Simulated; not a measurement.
**C₄H₁₀Cd: a spread of methods and bases**

Aim: run C₄H₁₀Cd under a spread of inputs, and see what each costs and gives.

Program: an electronic-structure code, Gaussian basis. Level of theory: the settings change from run to run. These are calculated values, not measurements.

**1. The geometry**

The structure was relaxed beforehand with PBE0-D4 in a triple-zeta def2 set. Cd takes a core potential in def2 sets; no spin-orbit term is included.

SMILES `[CH3][Cd][CH](C)C`, 15 atoms, charge 0, spin multiplicity 1.

Atoms are counted from 1 here; the program's logs count them from 0.

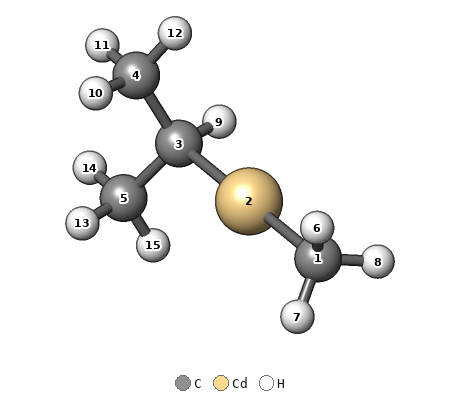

The structure; carbon grey, cadmium orange, hydrogen white; atoms are numbered from 1 in the order of the file.

**2. PBE0-DH/def2-TZVP**

Options: high accuracy.

Contents of in.yaml:

```yaml
crystal:
  periodic: [false, false, false]
  atoms:
    - {symbol: C, position_ang: [-2.172094, 1.237514, 2.177692]}
    - {symbol: Cd, position_ang: [-0.927015, 0.500689, 0.629458]}
    - {symbol: C, position_ang: [0.332011, -0.244244, -0.937725]}
    - {symbol: C, position_ang: [0.571883, -1.744295, -0.819620]}
    - {symbol: C, position_ang: [1.651623, 0.512519, -1.024787]}
    - {symbol: H, position_ang: [-2.536101, 0.417557, 2.800320]}
    - {symbol: H, position_ang: [-1.622104, 1.934336, 2.813648]}
    - {symbol: H, position_ang: [-3.034428, 1.760834, 1.759262]}
    - {symbol: H, position_ang: [-0.227356, -0.060722, -1.862870]}
    - {symbol: H, position_ang: [1.105065, -2.001283, 0.101435]}
    - {symbol: H, position_ang: [1.188967, -2.111732, -1.652032]}
    - {symbol: H, position_ang: [-0.357913, -2.319817, -0.828388]}
    - {symbol: H, position_ang: [2.251086, 0.393840, -0.116365]}
    - {symbol: H, position_ang: [2.265976, 0.139565, -1.856766]}
    - {symbol: H, position_ang: [1.510409, 1.585259, -1.183261]}
basis:
  gaussian: {orbitals: def2-TZVP}
hamiltonian: {xc: {name: PBE0-DH}}
accuracy: high
```

The run is started by

```bash
$ dft run in.yaml --threads 2 --pin off --events-out ev --progress --plain --max-ram 22528MiB --backend cpu
```

The log of the run:

```text
Functional definition: PBE0-DH
  name "PBE0-DH"
  cite "Brémond & Adamo, J. Chem. Phys. 135, 024106 (2011) doi:10.1063/1.3604569"
  cite "Perdew, Burke & Ernzerhof, Phys. Rev. Lett. 77, 3865 (1996) doi:10.1103/PhysRevLett.77.3865"
  parameter a = 1/2
  parameter c = 1/8
  exchange = (1 - a)*pbe_x + a*exact_x
  correlation = (1 - c)*pbe_c + c*(mp2_os + mp2_ss)
4393 factors; integrals over basis functions are off by at most 3.6e-8 eV
mean field evaluation 1: about -8855.1833 eV, gradient 6.7e1 eV
mean field evaluation 2: about -8855.3588 eV, gradient 6.7e1 eV
mean field evaluation 4: about -8865.8538 eV, gradient 6.4e0 eV
mean field evaluation 8: about -8865.9340 eV, gradient 6.5e-1 eV
mean field evaluation 16: about -8865.9349 eV, gradient 2.1e-4 eV
mean field -8865.93494677 eV, -325.8170997471 hartree, gradient 7.5e-8 eV, S^2 0.000000; 0 other end points of the search recorded, 0 dependent functions left out
4 core orbitals not correlated: weight in the atoms' cores, before any rotation towards them, 1.000 or more for the frozen orbitals, at most 0.000 for the correlated occupied ones
reference -8865.93494927 eV, -325.8170998392 hartree; 23, 23 occupied and 197, 197 virtual orbitals, 4393 factors
second order -39.79076991 eV of doubles, -0.00000000 eV of singles
Total energy: -8870.90879551 eV, -325.9998853171 hartree
```

Wall time 28 s (2 threads of AMD EPYC 7R13, shared host); peak memory 1.6 GiB.

**3. RPA/def2-SVPD**

Options: a grid of angular degree 47, the search for lower states set to off.

Changes to in.yaml since step 2:

```diff
@@ -19,4 +19,5 @@
 basis:
-  gaussian: {orbitals: def2-TZVP}
-hamiltonian: {xc: {name: PBE0-DH}}
-accuracy: high
+  gaussian: {orbitals: def2-SVPD, final_grid: {core_spheres: 20, valence_spheres: 16, degree: 47}}
+hamiltonian: {xc: {name: HF}}
+correlation: {method: rpa}
+scf: {lower_state_search: off}
```

Same command.

The log of the run (excerpt; [...] marks lines left out):

```text
Functional definition: HF
  name "HF"
  cite "Fock, Z. Phys. 61, 126 (1930) doi:10.1007/BF01340294"
  parent pbe
[...]
1932 factors; integrals over basis functions are off by at most 1.1e-3 eV
[...]
mean field -8815.69426534 eV, -323.9707887592 hartree, gradient 2.4e-6 eV, S^2 0.000000; 0 other end points of the search recorded, 0 dependent functions left out
4 core orbitals not correlated: weight in the atoms' cores, before any rotation towards them, 1.000 or more for the frozen orbitals, at most 0.000 for the correlated occupied ones
reference -8815.69426534 eV, -323.9707887592 hartree; 23, 23 occupied and 167, 167 virtual orbitals, 1932 factors
Total energy: -8847.24996308 eV, -325.1304392619 hartree
Checks for a lower state left out: stability, starts, cluster_reference, orbital_swaps, neighbouring_geometries, increment
```

Wall time 6.5 s (2 threads of AMD EPYC 7R13, shared host).

**4. B3LYP5/def2-TZVPD**

Set apart from the defaults: atoms shaken by 0.15 Å.

Contents of in.yaml:

```yaml
crystal:
  periodic: [false, false, false]
  atoms:
    - {symbol: C, position_ang: [-2.096003, 1.222559, 2.246628]}
    - {symbol: Cd, position_ang: [-1.045219, 0.553576, 0.399546]}
    - {symbol: C, position_ang: [0.442332, -0.226847, -1.006579]}
    - {symbol: C, position_ang: [0.685316, -1.893368, -0.765454]}
    - {symbol: C, position_ang: [1.510140, 0.589309, -0.998178]}
    - {symbol: H, position_ang: [-2.544486, 0.529352, 2.938345]}
    - {symbol: H, position_ang: [-1.531320, 2.077842, 2.860958]}
    - {symbol: H, position_ang: [-3.178621, 1.637788, 1.880702]}
    - {symbol: H, position_ang: [-0.222870, 0.052740, -2.188860]}
    - {symbol: H, position_ang: [1.108983, -1.649441, -0.087382]}
    - {symbol: H, position_ang: [1.445327, -2.235738, -1.819912]}
    - {symbol: H, position_ang: [-0.258242, -2.657067, -0.729887]}
    - {symbol: H, position_ang: [2.346543, 0.460656, -0.195278]}
    - {symbol: H, position_ang: [2.560664, 0.216766, -2.002851]}
    - {symbol: H, position_ang: [1.594194, 1.640087, -1.080493]}
basis:
  gaussian: {orbitals: def2-TZVPD}
hamiltonian: {xc: {name: B3LYP5}}
output: {forces: true}
```

The run is started by

```bash
$ dft run in.yaml --threads 2 --pin off --events-out ev --progress --plain --max-ram 22528MiB --backend cuda --devices 0, --max-vram 18GiB
```

The log of the run (excerpt; [...] marks lines left out):

```text
Functional definition: B3LYP5
  name "B3LYP5"
  cite "Stephens, Devlin, Chabalowski & Frisch, J. Phys. Chem. 98, 11623 (1994) doi:10.1021/j100096a001"
  cite "Becke, Phys. Rev. A 38, 3098 (1988) doi:10.1103/PhysRevA.38.3098"
  cite "Lee, Yang & Parr, Phys. Rev. B 37, 785 (1988) doi:10.1103/PhysRevB.37.785"
  cite "Vosko, Wilk & Nusair, Can. J. Phys. 58, 1200 (1980) doi:10.1139/p80-159"
[...]
1604 factors; their error is unknown
[...]
mean field -8867.02356623 eV, -325.8571057744 hartree, gradient 2.1e-5 eV, S^2 0.000000; 0 other end points of the search recorded, 0 dependent functions left out
[...]
reference -8867.02391821 eV, -325.8571187096 hartree; 27, 27 occupied and 251, 251 virtual orbitals, 1604 factors
Total energy: -8867.02391821 eV, -325.8571187096 hartree
Atom 0 at    -2.096003     1.222559     2.246628 Å, force    -1.908656     2.802599    -0.473111 eV/Å
[...]
Atom 5 at    -2.544486     0.529352     2.938345 Å, force     0.727763    -0.913512     0.434253 eV/Å
Atom 6 at    -1.531320     2.077842     2.860958 Å, force    -1.266697    -1.794113    -1.460568 eV/Å
Atom 7 at    -3.178621     1.637788     1.880702 Å, force     2.566145    -0.127010     0.481162 eV/Å
Atom 8 at    -0.222870     0.052740    -2.188860 Å, force     1.716555    -1.112428     3.271738 eV/Å
Atom 9 at     1.108983    -1.649441    -0.087382 Å, force     9.953391     2.776316    15.640595 eV/Å
Atom 10 at     1.445327    -2.235738    -1.819912 Å, force    -2.093125     0.829317     3.517743 eV/Å
Atom 11 at    -0.258242    -2.657067    -0.729887 Å, force     2.389073     2.357776     0.181582 eV/Å
Atom 12 at     2.346543     0.460656    -0.195278 Å, force    -1.707968    -0.370649    -0.460306 eV/Å
Atom 13 at     2.560664     0.216766    -2.002851 Å, force    -2.526882     0.802610     1.783560 eV/Å
Atom 14 at     1.594194     1.640087    -1.080493 Å, force    -1.120054     1.114135    -0.595418 eV/Å
Dipole moment:    -0.217329     0.035862     0.043990 e Å
```

Run time: 2.9 s. Hardware: 1 × H100 (card shared with other runs) with 2 threads of AMD EPYC 7R13, shared host; peak host memory 0.9 GiB.

Largest force 21.301 eV/Å, dipole 1.08 D.

**5. BLYP/def2-SVPD**

This run has D3(BJ) with three-body dispersion.

Contents of in.yaml:

```yaml
crystal:
  periodic: [false, false, false]
  atoms:
    - {symbol: C, position_ang: [-2.172094, 1.237514, 2.177692]}
    - {symbol: Cd, position_ang: [-0.927015, 0.500689, 0.629458]}
    - {symbol: C, position_ang: [0.332011, -0.244244, -0.937725]}
    - {symbol: C, position_ang: [0.571883, -1.744295, -0.819620]}
    - {symbol: C, position_ang: [1.651623, 0.512519, -1.024787]}
    - {symbol: H, position_ang: [-2.536101, 0.417557, 2.800320]}
    - {symbol: H, position_ang: [-1.622104, 1.934336, 2.813648]}
    - {symbol: H, position_ang: [-3.034428, 1.760834, 1.759262]}
    - {symbol: H, position_ang: [-0.227356, -0.060722, -1.862870]}
    - {symbol: H, position_ang: [1.105065, -2.001283, 0.101435]}
    - {symbol: H, position_ang: [1.188967, -2.111732, -1.652032]}
    - {symbol: H, position_ang: [-0.357913, -2.319817, -0.828388]}
    - {symbol: H, position_ang: [2.251086, 0.393840, -0.116365]}
    - {symbol: H, position_ang: [2.265976, 0.139565, -1.856766]}
    - {symbol: H, position_ang: [1.510409, 1.585259, -1.183261]}
basis:
  gaussian: {orbitals: def2-SVPD}
hamiltonian: {xc: {name: BLYP}, dispersion: d3bjatm}
output: {forces: true}
```

The run is started by

```bash
$ dft run in.yaml --threads 2 --pin off --events-out ev --progress --plain --max-ram 22528MiB --backend cpu
```

The log of the run (excerpt; [...] marks lines left out):

```text
Functional definition: BLYP
  name "BLYP"
  cite "Becke, Phys. Rev. A 38, 3098 (1988) doi:10.1103/PhysRevA.38.3098"
  cite "Lee, Yang & Parr, Phys. Rev. B 37, 785 (1988) doi:10.1103/PhysRevB.37.785"
[...]
1628 factors; their error is unknown
[...]
mean field -8867.70694055 eV, -325.8822193176 hartree, gradient 4.1e-5 eV, S^2 0.000000; 0 other end points of the search recorded, 0 dependent functions left out
[...]
reference -8867.70739881 eV, -325.8822361582 hartree; 27, 27 occupied and 167, 167 virtual orbitals, 1628 factors
Total energy: -8868.37072214 eV, -325.9066128409 hartree
Atom 0 at    -2.172094     1.237514     2.177692 Å, force     0.064141    -0.037348    -0.073384 eV/Å
Atom 1 at    -0.927015     0.500689     0.629458 Å, force    -0.020944     0.009509    -0.005195 eV/Å
Atom 2 at     0.332011    -0.244244    -0.937725 Å, force     0.020640    -0.009344     0.006137 eV/Å
[...]
Atom 5 at    -2.536101     0.417557     2.800320 Å, force    -0.169556    -0.364764     0.287963 eV/Å
Atom 6 at    -1.622104     1.934336     2.813648 Å, force     0.240809     0.316389     0.294379 eV/Å
Atom 7 at    -3.034428     1.760834     1.759262 Å, force    -0.394120     0.239307    -0.182198 eV/Å
Atom 8 at    -0.227356    -0.060722    -1.862870 Å, force    -0.237839     0.081923    -0.348583 eV/Å
Atom 9 at     1.105065    -2.001283     0.101435 Å, force     0.224123    -0.103394     0.376194 eV/Å
Atom 10 at     1.188967    -2.111732    -1.652032 Å, force     0.255437    -0.145144    -0.347947 eV/Å
Atom 11 at    -0.357913    -2.319817    -0.828388 Å, force    -0.382342    -0.242608    -0.006273 eV/Å
Atom 12 at     2.251086     0.393840    -0.116365 Å, force     0.247513    -0.054325     0.371850 eV/Å
Atom 13 at     2.265976     0.139565    -1.856766 Å, force     0.248674    -0.159257    -0.346668 eV/Å
Atom 14 at     1.510409     1.585259    -1.183261 Å, force    -0.053601     0.444343    -0.068648 eV/Å
Dipole moment:    -0.006018    -0.000920    -0.041632 e Å
```

Wall time 3.9 s (2 threads of AMD EPYC 7R13, shared host).

Largest force 0.496 eV/Å, dipole 0.20 D.

**6. B2GP-PLYP/STO-3G**

Options: unrestricted orbitals.

Changes to in.yaml since step 5:

```diff
@@ -19,4 +19,5 @@
 basis:
-  gaussian: {orbitals: def2-SVPD}
-hamiltonian: {xc: {name: BLYP}, dispersion: d3bjatm}
+  gaussian: {orbitals: STO-3G}
+magnetization: {spin_polarized: true, initial_magnetization: 0}
+hamiltonian: {xc: {name: B2GP-PLYP}}
 output: {forces: true}
```

Same command.

The log of the run (excerpt; [...] marks lines left out):

```text
Functional definition: B2GP-PLYP
  name "B2GP-PLYP"
  cite "Karton, Tarnopolsky, Lamère, Schatz & Martin, J. Phys. Chem. A 112, 12868 (2008) doi:10.1021/jp801805p"
  cite "Becke, Phys. Rev. A 38, 3098 (1988) doi:10.1103/PhysRevA.38.3098"
  cite "Lee, Yang & Parr, Phys. Rev. B 37, 785 (1988) doi:10.1103/PhysRevB.37.785"
[...]
783 factors; integrals over basis functions are off by at most 3.8e-4 eV
[...]
mean field -151541.67766794 eV, -5569.0539356585 hartree, gradient 8.1e-6 eV, S^2 0.000000; 0 other end points of the search recorded, 0 dependent functions left out
18 core orbitals not correlated: weight in the atoms' cores, before any rotation towards them, 1.000 or more for the frozen orbitals, at most 0.000 for the correlated occupied ones
reference -151541.67777884 eV, -5569.0539397338 hartree; 23, 23 occupied and 16, 16 virtual orbitals, 783 factors
[...]
Atom 5 at    -2.536101     0.417557     2.800320 Å, force    -0.133418    -0.030827     0.182711 eV/Å
Atom 6 at    -1.622104     1.934336     2.813648 Å, force    -0.035558     0.129809     0.183509 eV/Å
Atom 7 at    -3.034428     1.760834     1.759262 Å, force    -0.187617     0.112239     0.080482 eV/Å
Atom 8 at    -0.227356    -0.060722    -1.862870 Å, force     0.021471    -0.043012    -0.360098 eV/Å
Atom 9 at     1.105065    -2.001283     0.101435 Å, force     0.105501    -0.038643     0.184495 eV/Å
Atom 10 at     1.188967    -2.111732    -1.652032 Å, force     0.066194    -0.129226    -0.095174 eV/Å
Atom 11 at    -0.357913    -2.319817    -0.828388 Å, force    -0.239067    -0.088759    -0.019230 eV/Å
Atom 12 at     2.251086     0.393840    -0.116365 Å, force     0.109291    -0.030612     0.183741 eV/Å
Atom 13 at     2.265976     0.139565    -1.856766 Å, force     0.134899     0.014434    -0.108238 eV/Å
Atom 14 at     1.510409     1.585259    -1.183261 Å, force    -0.083294     0.236757    -0.048802 eV/Å
Dipole moment:    -0.060215     0.029988     0.013736 e Å
```

Run time: 6 s. Hardware: 2 threads of AMD EPYC 7R13, shared host.

Largest force 3.638 eV/Å, dipole 0.33 D, ⟨S²⟩ 0.000.

(Part 1 of 2 ends here.)
